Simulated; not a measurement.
# C3H4F2O: single points with varied inputs

How do the results and run time of C3H4F2O respond when the settings are drawn wide?

The runs use an electronic-structure code, Gaussian basis; the settings change from run to run.

### Step 1. The geometry

The geometry comes from an earlier relaxation with PBE0-D4 in a triple-zeta def2 set; it is a stationary point, not always the lowest conformer.

SMILES `CC(=O)C(F)F`, 10 atoms, charge 0, spin multiplicity 1.

Atoms are counted from 1 here; the program's logs count them from 0.

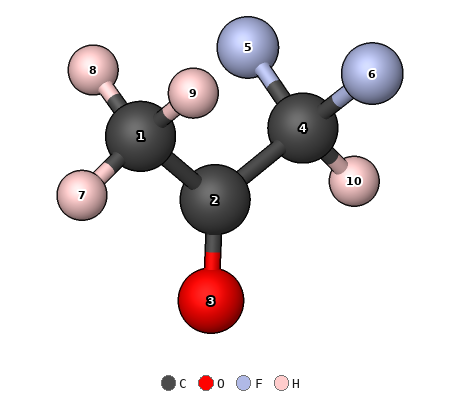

The structure; carbon dark grey, oxygen red, fluorine light blue, hydrogen pink; atoms are numbered from 1 in the order of the file.

### Step 2. r2SCANh/x2c-TZVPPall

This run has multiplicity 3, finite nuclei, a point charge of -1.00 e beside it, high accuracy, the search for lower states set to off.

Contents of in.yaml:

```yaml
crystal:
  periodic: [false, false, false]
  atoms:
    - {symbol: C, position_ang: [-0.457234, -0.962124, 0.743163]}
    - {symbol: C, position_ang: [0.634513, -0.260843, 0.002223]}
    - {symbol: O, position_ang: [1.775224, -0.632332, -0.059692]}
    - {symbol: C, position_ang: [0.241230, 1.029360, -0.729357]}
    - {symbol: F, position_ang: [-0.719902, 0.752673, -1.643550]}
    - {symbol: F, position_ang: [-0.277567, 1.912637, 0.157319]}
    - {symbol: H, position_ang: [-0.065060, -1.859249, 1.217049]}
    - {symbol: H, position_ang: [-1.265075, -1.219577, 0.053220]}
    - {symbol: H, position_ang: [-0.883849, -0.291783, 1.493753]}
    - {symbol: H, position_ang: [1.100921, 1.480037, -1.231029]}
basis:
  gaussian: {orbitals: x2c-TZVPPall, nuclear_model: gaussian, point_charges: [{charge: -1.00, position_ang: [4.804, 0.021, 0.143]}]}
magnetization: {spin_polarized: true, initial_magnetization: 2}
hamiltonian: {xc: {name: r2SCANh}}
accuracy: high
scf: {lower_state_search: off}
output: {forces: true}
```

Run with:

```sh
$ dft run in.yaml --threads 4 --pin off --events-out ev --progress --plain --max-ram 10444MiB
```

Log, cut to the lines that bear on the results:

```text
Functional definition: r2SCANh
  name "r2SCANh"
  cite "Bursch, Neugebauer, Ehlert & Grimme, J. Chem. Phys. 156, 134105 (2022) doi:10.1063/5.0086040"
  cite "Furness, Kaplan, Ning, Perdew & Sun, J. Phys. Chem. Lett. 11, 8208 (2020) doi:10.1021/acs.jpclett.0c02405"
  cite "Furness, Kaplan, Ning, Perdew & Sun, J. Phys. Chem. Lett. 11, 9248 (2020) doi:10.1021/acs.jpclett.0c03077"
  parent r2scan
[...]
4307 factors; integrals over basis functions are off by at most 1.5e-8 eV
[...]
mean field -10659.57998768 eV, -391.7323392244 hartree, gradient 8.1e-8 eV, S^2 2.010189; 0 other end points of the search recorded, 0 dependent functions left out
[...]
reference -10659.57998964 eV, -391.7323392964 hartree; 25, 23 occupied and 217, 219 virtual orbitals, 4307 factors
Total energy: -10659.57998964 eV, -391.7323392964 hartree
Relativity: scalar
Atom 0 at    -0.457234    -0.962124     0.743163 Å, force    -0.081071     0.022689     0.002997 eV/Å
Atom 1 at     0.634513    -0.260843     0.002223 Å, force    -6.150607     3.250939    -0.495743 eV/Å
Atom 2 at     1.775224    -0.632332    -0.059692 Å, force     6.216321    -2.370115    -0.136673 eV/Å
Atom 3 at     0.241230     1.029360    -0.729357 Å, force     1.715383    -1.459762     0.697800 eV/Å
Atom 4 at    -0.719902     0.752673    -1.643550 Å, force    -0.810462     0.287877    -0.382112 eV/Å
Atom 5 at    -0.277567     1.912637     0.157319 Å, force    -0.638900     0.522468     0.055165 eV/Å
Atom 6 at    -0.065060    -1.859249     1.217049 Å, force    -0.097450     0.040685     0.012681 eV/Å
Atom 7 at    -1.265075    -1.219577     0.053220 Å, force    -0.022618    -0.201409     0.020406 eV/Å
Atom 8 at    -0.883849    -0.291783     1.493753 Å, force     0.038586    -0.105024     0.171918 eV/Å
Atom 9 at     1.100921     1.480037    -1.231029 Å, force    -0.129957    -0.040020     0.086590 eV/Å
Dipole moment:     0.311253    -0.151894     0.088411 e Å
Checks for a lower state left out: stability, starts, cluster_reference, orbital_swaps, neighbouring_geometries, increment
```

Run time: 25 s. Hardware: 4 threads of Arm Neoverse V2, shared host; peak memory 1.7 GiB.

Largest force 6.975 eV/Å, dipole 1.72 D, ⟨S²⟩ 2.010.

### Step 3. PBE-QIDH/x2c-TZVPPall

Options: unrestricted orbitals, a grid of angular degree 23.

Edit in.yaml of step 2 so:

```diff
@@ -14,7 +14,5 @@
 basis:
-  gaussian: {orbitals: x2c-TZVPPall, nuclear_model: gaussian, point_charges: [{charge: -1.00, position_ang: [4.804, 0.021, 0.143]}]}
-magnetization: {spin_polarized: true, initial_magnetization: 2}
-hamiltonian: {xc: {name: r2SCANh}}
-accuracy: high
-scf: {lower_state_search: off}
+  gaussian: {orbitals: x2c-TZVPPall, final_grid: {core_spheres: 8, valence_spheres: 7, degree: 23}}
+magnetization: {spin_polarized: true, initial_magnetization: 0}
+hamiltonian: {xc: {name: PBE-QIDH}}
 output: {forces: true}
```

Same command.

Log, cut to the lines that bear on the results:

```text
Functional definition: PBE-QIDH
  name "PBE-QIDH"
  cite "Brémond, Sancho-García, Pérez-Jiménez & Adamo, J. Chem. Phys. 141, 031101 (2014) doi:10.1063/1.4890314"
  cite "Perdew, Burke & Ernzerhof, Phys. Rev. Lett. 77, 3865 (1996) doi:10.1103/PhysRevLett.77.3865"
[...]
1517 factors; integrals over basis functions are off by at most 8.2e-4 eV
[...]
mean field -10643.73653831 eV, -391.1501031990 hartree, gradient 7.3e-6 eV, S^2 0.000000; 0 other end points of the search recorded, 0 dependent functions left out
6 core orbitals not correlated: weight in the atoms' cores, before any rotation towards them, 1.000 or more for the frozen orbitals, at most 0.000 for the correlated occupied ones
reference -10643.73654746 eV, -391.1501035355 hartree; 18, 18 occupied and 218, 218 virtual orbitals, 1517 factors
second order -36.89374419 eV of doubles, -0.00000000 eV of singles
[...]
Relativity: scalar
Atom 0 at    -0.457234    -0.962124     0.743163 Å, force    -0.115856    -0.032862     0.052419 eV/Å
Atom 1 at     0.634513    -0.260843     0.002223 Å, force    -0.041515     0.091454    -0.052172 eV/Å
Atom 2 at     1.775224    -0.632332    -0.059692 Å, force    -0.142221     0.055707     0.005207 eV/Å
Atom 3 at     0.241230     1.029360    -0.729357 Å, force    -0.052611     0.071115    -0.034211 eV/Å
Atom 4 at    -0.719902     0.752673    -1.643550 Å, force     0.243733     0.078767     0.273254 eV/Å
Atom 5 at    -0.277567     1.912637     0.157319 Å, force     0.117032    -0.256918    -0.245571 eV/Å
Atom 6 at    -0.065060    -1.859249     1.217049 Å, force    -0.054415     0.166135    -0.093145 eV/Å
Atom 7 at    -1.265075    -1.219577     0.053220 Å, force     0.166116     0.049392     0.110981 eV/Å
Atom 8 at    -0.883849    -0.291783     1.493753 Å, force     0.100369    -0.112340    -0.141108 eV/Å
Atom 9 at     1.100921     1.480037    -1.231029 Å, force    -0.220632    -0.110449     0.124346 eV/Å
Dipole moment:    -0.219244    -0.056763     0.100978 e Å
```

Run time: 19 s. Hardware: 4 threads of Arm Neoverse V2, shared host; peak memory 1.2 GiB.

Largest force 0.375 eV/Å, dipole 1.19 D, ⟨S²⟩ 0.000.

### Step 4. LC-wPBE/pcseg-2

Options: charge -1, multiplicity 2, coordinates scaled by 0.96, high accuracy, the search for lower states set to off.

Contents of in.yaml:

```yaml
crystal:
  periodic: [false, false, false]
  atoms:
    - {symbol: C, position_ang: [-0.438945, -0.923639, 0.713437]}
    - {symbol: C, position_ang: [0.609132, -0.250409, 0.002134]}
    - {symbol: O, position_ang: [1.704215, -0.607038, -0.057304]}
    - {symbol: C, position_ang: [0.231581, 0.988185, -0.700182]}
    - {symbol: F, position_ang: [-0.691106, 0.722566, -1.577808]}
    - {symbol: F, position_ang: [-0.266464, 1.836131, 0.151027]}
    - {symbol: H, position_ang: [-0.062458, -1.784879, 1.168367]}
    - {symbol: H, position_ang: [-1.214472, -1.170794, 0.051091]}
    - {symbol: H, position_ang: [-0.848495, -0.280111, 1.434003]}
    - {symbol: H, position_ang: [1.056884, 1.420836, -1.181788]}
basis:
  gaussian: {orbitals: pcseg-2}
total_charge: -1
magnetization: {spin_polarized: true, initial_magnetization: 1}
hamiltonian: {xc: {name: LC-wPBE}}
accuracy: high
scf: {lower_state_search: off}
```

Same command.

Log, cut to the lines that bear on the results:

```text
Functional definition: LC-wPBE
  name "LC-wPBE"
  cite "Vydrov & Scuseria, J. Chem. Phys. 125, 234109 (2006) doi:10.1063/1.2409292"
  cite "Heyd & Scuseria, J. Chem. Phys. 120, 7274 (2004) doi:10.1063/1.1668634"
  cite "Ernzerhof & Perdew, J. Chem. Phys. 109, 3313 (1998) doi:10.1063/1.476928"
  cite "Perdew, Burke & Ernzerhof, Phys. Rev. Lett. 77, 3865 (1996) doi:10.1103/PhysRevLett.77.3865"
  parent pbe
[...]
4345 factors; integrals over basis functions are off by at most 3.6e-9 eV
672 factors; integrals over basis functions are off by at most 1.9e-9 eV
[...]
mean field -10653.08230063 eV, -391.4935536297 hartree, gradient 4.6e-8 eV, S^2 0.753706; 0 other end points of the search recorded, 0 dependent functions left out
reference -10653.08230063 eV, -391.4935536297 hartree; 25, 24 occupied and 211, 212 virtual orbitals, 4345 factors
Total energy: -10653.08230063 eV, -391.4935536297 hartree
Checks for a lower state left out: stability, starts, cluster_reference, orbital_swaps, neighbouring_geometries, increment
```

Run time: 15 s. Hardware: 4 threads of Arm Neoverse V2, shared host; peak memory 1.4 GiB.

⟨S²⟩ 0.754.

### Step 5. wB97X-V/pcseg-2

Options: high accuracy.

Contents of in.yaml:

```yaml
crystal:
  periodic: [false, false, false]
  atoms:
    - {symbol: C, position_ang: [-0.457234, -0.962124, 0.743163]}
    - {symbol: C, position_ang: [0.634513, -0.260843, 0.002223]}
    - {symbol: O, position_ang: [1.775224, -0.632332, -0.059692]}
    - {symbol: C, position_ang: [0.241230, 1.029360, -0.729357]}
    - {symbol: F, position_ang: [-0.719902, 0.752673, -1.643550]}
    - {symbol: F, position_ang: [-0.277567, 1.912637, 0.157319]}
    - {symbol: H, position_ang: [-0.065060, -1.859249, 1.217049]}
    - {symbol: H, position_ang: [-1.265075, -1.219577, 0.053220]}
    - {symbol: H, position_ang: [-0.883849, -0.291783, 1.493753]}
    - {symbol: H, position_ang: [1.100921, 1.480037, -1.231029]}
basis:
  gaussian: {orbitals: pcseg-2}
hamiltonian: {xc: {name: wB97X-V}}
accuracy: high
output: {forces: true}
```

Same command.

Log, cut to the lines that bear on the results:

```text
Functional definition: wB97X-V
  name "wB97X-V"
  cite "Mardirossian & Head-Gordon, Phys. Chem. Chem. Phys. 16, 9904 (2014) doi:10.1039/C3CP54374A"
  cite "Becke, J. Chem. Phys. 107, 8554 (1997) doi:10.1063/1.475007"
  cite "Vydrov & Van Voorhis, J. Chem. Phys. 133, 244103 (2010) doi:10.1063/1.3521275"
[...]
      + integral(e_c_pw_opposite_spin*poly(b97_u_opposite, cos0, cos1)) + vv10(b, c)
4347 factors; integrals over basis functions are off by at most 5.8e-9 eV
448 factors; integrals over basis functions are off by at most 2.4e-9 eV
[...]
mean field -10657.69671345 eV, -391.6631301731 hartree, gradient 2.7e-8 eV, S^2 0.000000; 0 other end points of the search recorded, 0 dependent functions left out
[...]
reference -10657.69671325 eV, -391.6631301657 hartree; 24, 24 occupied and 212, 212 virtual orbitals, 4347 factors
Total energy: -10657.69671325 eV, -391.6631301657 hartree
Atom 0 at    -0.457234    -0.962124     0.743163 Å, force    -0.199449    -0.104429     0.119034 eV/Å
Atom 1 at     0.634513    -0.260843     0.002223 Å, force    -0.063984     0.054842    -0.020186 eV/Å
Atom 2 at     1.775224    -0.632332    -0.059692 Å, force     0.240737    -0.072379    -0.014108 eV/Å
Atom 3 at     0.241230     1.029360    -0.729357 Å, force     0.322783     0.026093    -0.099042 eV/Å
Atom 4 at    -0.719902     0.752673    -1.643550 Å, force    -0.203889    -0.061457    -0.179277 eV/Å
Atom 5 at    -0.277567     1.912637     0.157319 Å, force    -0.113060     0.174309     0.186734 eV/Å
Atom 6 at    -0.065060    -1.859249     1.217049 Å, force     0.003259    -0.007457     0.003863 eV/Å
Atom 7 at    -1.265075    -1.219577     0.053220 Å, force     0.013260    -0.008663    -0.008626 eV/Å
Atom 8 at    -0.883849    -0.291783     1.493753 Å, force     0.017447     0.000217     0.006829 eV/Å
Atom 9 at     1.100921     1.480037    -1.231029 Å, force    -0.017104    -0.001077     0.004779 eV/Å
Dipole moment:    -0.234351    -0.054850     0.103905 e Å
```

Wall time 41 s (4 threads of Arm Neoverse V2, shared host); peak memory 2 GiB.

Largest force 0.339 eV/Å, dipole 1.26 D.

(Continued in part 2 of 2.)
